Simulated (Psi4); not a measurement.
# ClF (chlorine monofluoride) at revPBE/cc-pVTZ

What is the vertical singlet–triplet gap of ClF (chlorine monofluoride) at revPBE/cc-pVTZ? 

The results are computed with Psi4 1.11.

1 further run of the same task is left out (it didn't finish).

**Experimental background.**

From NIST CCCBDB, for the gas: dipole moment 0.88 D.

The results are compared with them further down.

## 1. Starting point

ClF has 2 atoms, charge 0, and is taken as a singlet. As SMILES, `FCl`. Geometry: relaxed at PBE0-D4/def2-TZVP.

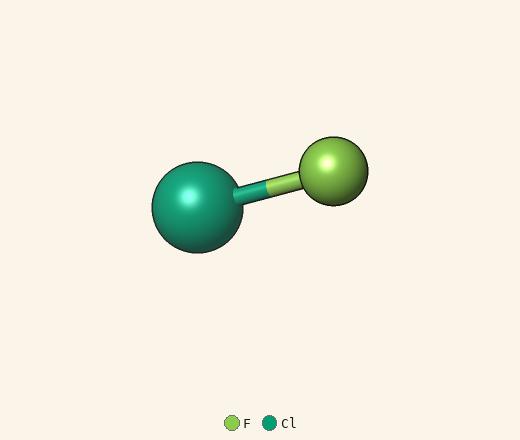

The structure, seen from a chosen angle (fluorine green, chlorine teal).

## 2. The energy at revPBE/cc-pVTZ

The input, clf.xyz:

```xyz
2
ClF
F      0.000000     0.000000     0.031290
Cl     0.000000     0.000000     1.650960
```

The input, job.py:

```python
import psi4

psi4.set_memory(2200000000)
psi4.set_num_threads(1)
psi4.core.set_output_file('psi4.out', False)

with open('clf.xyz') as f:
    atoms = ''.join(f.readlines()[2:])
m = psi4.geometry('0 1\n' + atoms + 'symmetry c1\nno_reorient\nno_com')

psi4.set_options({
    'basis': 'cc-pVTZ',
    'puream': True,
    'e_convergence': 1e-09,
    'd_convergence': 1e-08,
    'scf_type': 'pk',
    'dft_radial_points': 99,
    'dft_spherical_points': 590,
})

result, w = psi4.energy("REVPBE", molecule=m, return_wfn=True)
psi4.oeprop(w, "WIBERG_LOWDIN_INDICES", "MULLIKEN_CHARGES", "QUADRUPOLE")
print(f'total energy {result:.8f} hartree = {result * 27.211386:.5f} eV')
```

Run with:

```
$ python job.py
```

psi4.out:

```text
=> Loading Basis Set <=

    Name: CC-PVTZ
    Role: ORBITAL
    Keyword: BASIS

         ---------------------------------------------------------
                                   SCF
                              RKS Reference
                        1 Threads,   2098 MiB Core
         ---------------------------------------------------------

  ==> Geometry <==

    Molecular point group: c1
    Full point group: C_inf_v

    Geometry (in Angstrom), charge = 0, multiplicity = 1:

       Center              X                  Y                   Z               Mass
    ------------   -----------------  -----------------  -----------------  -----------------
         F            0.000000000000     0.000000000000     0.031290000000    18.998403162730
         CL           0.000000000000     0.000000000000     1.650960000000    34.968852682000

  Running in c1 symmetry.

  Rotational constants: A = ************  B =      0.17683  C =      0.17683 [cm^-1]
  Rotational constants: A = ************  B =   5301.24613  C =   5301.24613 [MHz]
  Nuclear repulsion =   49.988030421326570

  Charge       = 0
  Multiplicity = 1
  Electrons    = 26
  Nalpha       = 13
  Nbeta        = 13

  ==> Algorithm <==

  SCF Algorithm Type is PK.
  DIIS enabled.
  MOM disabled.
  Fractional occupation disabled.
  Guess Type is SAD.
  Energy threshold   = 1.00e-09
  Density threshold  = 1.00e-08
  Integral threshold = 1.00e-12

  ==> Primary Basis <==

  Basis Set: CC-PVTZ
    Blend: CC-PVTZ
    Number of shells: 22
    Number of basis functions: 64
    Number of Cartesian functions: 74
    Spherical Harmonics?: true
    Max angular momentum: 3

  ==> DFT Potential <==

   => LibXC <=

    Version 7.1.2

   => Composite Functional: REVPBE <=

    revPBE GGA Exchange-Correlation Functional

    Deriv               =              1
    GGA                 =           TRUE
    Meta                =          FALSE

    Exchange Hybrid     =          FALSE
    MP2 Hybrid          =          FALSE

   => Exchange Functionals <=

    1.0000   XC_GGA_X_PBE_R

   => Correlation Functionals <=

    1.0000     XC_GGA_C_PBE

   => LibXC Density Thresholds  <==

    XC_GGA_C_PBE:  1.00E-12
    XC_GGA_X_PBE_R:  1.00E-15

   => Molecular Quadrature <=

    Radial Scheme          =       TREUTLER
    Pruning Scheme         =           NONE
    Nuclear Scheme         =       TREUTLER

    Blocking Scheme        =         OCTREE
    BS radius alpha        =              1
    Pruning alpha          =              1
    Radial Points          =             99
    Spherical Points       =            590
    Total Points           =         109293
    Total Blocks           =            885
    Max Points             =            256
    Max Functions          =             64
    Weights Tolerance      =       1.00E-15

  ==> Integral Setup <==

  Using in-core PK algorithm.
   Calculation information:
      Number of atoms:                   2
      Number of AO shells:              22
      Number of primitives:             86
      Number of atomic orbitals:        74
      Number of basis functions:        64

      Integral cutoff                 1.00e-12
      Number of threads:                 1

  Performing in-core PK
  Using 4328480 doubles for integral storage.
  We computed 32131 shell quartets total.
  Whereas there are 32131 unique shell quartets.

  ==> DiskJK: Disk-Based J/K Matrices <==

    J tasked:                  Yes
    K tasked:                   No
    wK tasked:                  No
    Memory [MiB]:             1384
    Schwarz Cutoff:          1E-12

  Cached 100.0% of DFT collocation blocks in 0.184 [GiB].

  Minimum eigenvalue in the overlap matrix is 1.1405023517E-02.
  Reciprocal condition number of the overlap matrix is 3.4076019350E-03.
    Using symmetric orthogonalization.

  ==> Pre-Iterations <==

  SCF Guess: Superposition of Atomic Densities via on-the-fly atomic UHF (no occupation information).

   -------------------------
    Irrep   Nso     Nmo
   -------------------------
     A         64      64
   -------------------------
    Total      64      64
   -------------------------

  ==> Iterations <==

                        Total Energy        Delta E     RMS |[F,P]|

   @RKS iter SAD:  -559.81018102281098   -5.59810e+02   0.00000e+00
   @RKS iter   1:  -559.87828764425217   -6.81066e-02   4.57380e-03 DIIS/ADIIS
   @RKS iter   2:  -559.83008536188220    4.82023e-02   7.58898e-03 DIIS/ADIIS
   @RKS iter   3:  -559.89435283796911   -6.42675e-02   2.11331e-03 DIIS/ADIIS
   @RKS iter   4:  -559.90147211567114   -7.11928e-03   2.82249e-04 DIIS/ADIIS
   @RKS iter   5:  -559.90162734410501   -1.55228e-04   3.52047e-05 DIIS
   @RKS iter   6:  -559.90162987310578   -2.52900e-06   9.45574e-06 DIIS
   @RKS iter   7:  -559.90163003231589   -1.59210e-07   2.62747e-06 DIIS
   @RKS iter   8:  -559.90163004290787   -1.05920e-08   5.22424e-08 DIIS
   @RKS iter   9:  -559.90163004291264   -4.77485e-12   5.40146e-09 DIIS
  Energy and wave function converged.

  ==> Post-Iterations <==

   Electrons on quadrature grid:
      Ntotal   =   26.0000002448 ; deviation = 2.448e-07

    Orbital Energies [Eh]
    ---------------------

    Doubly Occupied:

       1A   -100.790404     2A    -24.320729     3A     -9.257432
       4A     -7.084746     5A     -7.063202     6A     -7.063202
       7A     -1.145630     8A     -0.758886     9A     -0.492073
      10A     -0.422833    11A     -0.422833    12A     -0.279417
      13A     -0.279417

    Virtual:

      14A     -0.147381    15A      0.284890    16A      0.301498
      17A      0.301498    18A      0.360481    19A      0.379031
      20A      0.379031    21A      0.392057    22A      0.392057
      23A      0.528599    24A      0.741691    25A      0.761541
      26A      0.761541    27A      1.383857    28A      1.650615
      29A      1.650615    30A      1.710013    31A      1.710013
      32A      1.786715    33A      1.805135    34A      1.805135
      35A      1.814944    36A      1.814944    37A      1.965156
      38A      1.965156    39A      2.073082    40A      2.078886
      41A      2.078886    42A      2.088592    43A      2.088592
      44A      2.332961    45A      2.615739    46A      2.615739
      47A      2.949887    48A      4.079284    49A      4.413488
      50A      4.413488    51A      5.164425    52A      6.685420
      53A      6.685420    54A      6.699404    55A      6.699404
      56A      6.771823    57A      6.771823    58A      6.852294
      59A      8.067933    60A      8.067941    61A      8.290776
      62A      8.290776    63A      8.594153    64A     10.191738

    Final Occupation by Irrep:
              A
    DOCC [    13 ]
    NA   [    13 ]
    NB   [    13 ]

  @RKS Final Energy:  -559.90163004291264

   => Energetics <=

    Nuclear Repulsion Energy =             49.9880304213265703
    One-Electron Energy =                -873.5503987527822574
    Two-Electron Energy =                 302.1830377356079680
    DFT Exchange-Correlation Energy =     -38.5222994470649382
    Empirical Dispersion Energy =           0.0000000000000000
    VV10 Nonlocal Energy =                  0.0000000000000000
    Total Energy =                       -559.9016300429126431

Computation Completed

Properties will be evaluated at   0.000000,   0.000000,   0.000000 [a0]

Properties computed using the SCF density matrix

 Multipole Moments:

 ------------------------------------------------------------------------------------
     Multipole            Electronic (a.u.)      Nuclear  (a.u.)        Total (a.u.)
 ------------------------------------------------------------------------------------

 L = 1.  Multiply by 2.5417464519 to convert [e a0] to [Debye]
 Dipole X            :         -0.0000000            0.0000000           -0.0000000
 Dipole Y            :         -0.0000000            0.0000000           -0.0000000
 Dipole Z            :        -53.2754356           53.5698239            0.2943884
 Magnitude           :                                                    0.2943884

 ------------------------------------------------------------------------------------

	total time  =          9 seconds =       0.15 minutes

Properties will be evaluated at   0.000000,   0.000000,   0.000000 [a0]
OEProp: No title given, name of density matrix used for the following properties is 'SCF density'

 Multipole Moments:

 ------------------------------------------------------------------------------------
     Multipole            Electronic (a.u.)      Nuclear  (a.u.)        Total (a.u.)
 ------------------------------------------------------------------------------------

 L = 1.  Multiply by 2.5417464519 to convert [e a0] to [Debye]
 Dipole X            :         -0.0000000            0.0000000           -0.0000000
 Dipole Y            :         -0.0000000            0.0000000           -0.0000000
 Dipole Z            :        -53.2754356           53.5698239            0.2943884
 Magnitude           :                                                    0.2943884

 L = 2.  Multiply by 1.3450342976 to convert [e a0^2] to [Debye ang]
 Quadrupole XX       :        -12.8809251            0.0000000          -12.8809251
 Quadrupole XY       :          0.0000000            0.0000000            0.0000000
 Quadrupole XZ       :          0.0000000            0.0000000            0.0000000
 Quadrupole YY       :        -12.8809251            0.0000000          -12.8809251
 Quadrupole YZ       :         -0.0000000            0.0000000           -0.0000000
 Quadrupole ZZ       :       -176.0051788          165.5016539          -10.5035250
 Traceless XX        :         54.3747512          -55.1672180           -0.7924667
 Traceless YY        :         54.3747512          -55.1672180           -0.7924667
 Traceless ZZ        :       -108.7495025          110.3344359            1.5849334

 ------------------------------------------------------------------------------------
  Mulliken Charges: (a.u.)
   Center  Symbol    Alpha    Beta     Spin     Total
       1     F     4.58809  4.58809  0.00000 -0.17618
       2    CL     8.41191  8.41191  0.00000  0.17618

   Total alpha = 13.00000, Total beta = 13.00000, Total charge =  0.00000

  Wiberg Bond Indices using Orthogonal Lowdin Orbitals:

  Irrep: 1 Size: 2 x 2

                 1                   2

    1     0.00000000000000     1.57987832896910
    2     1.57987832896910     0.00000000000000

  Atomic Valences:

 #  #
 Irrep: 1
      1:    1.579878328969102
      2:    1.579878328969102
```

On the terminal:

```text
total energy -559.90163004 hartree = -15235.69938 eV
```

It took 12 s on 1 thread of Intel Xeon at 2.50GHz (Skylake/Cascade Lake), shared host; peak memory 0.63 GiB.

[end of part 1 of 2]
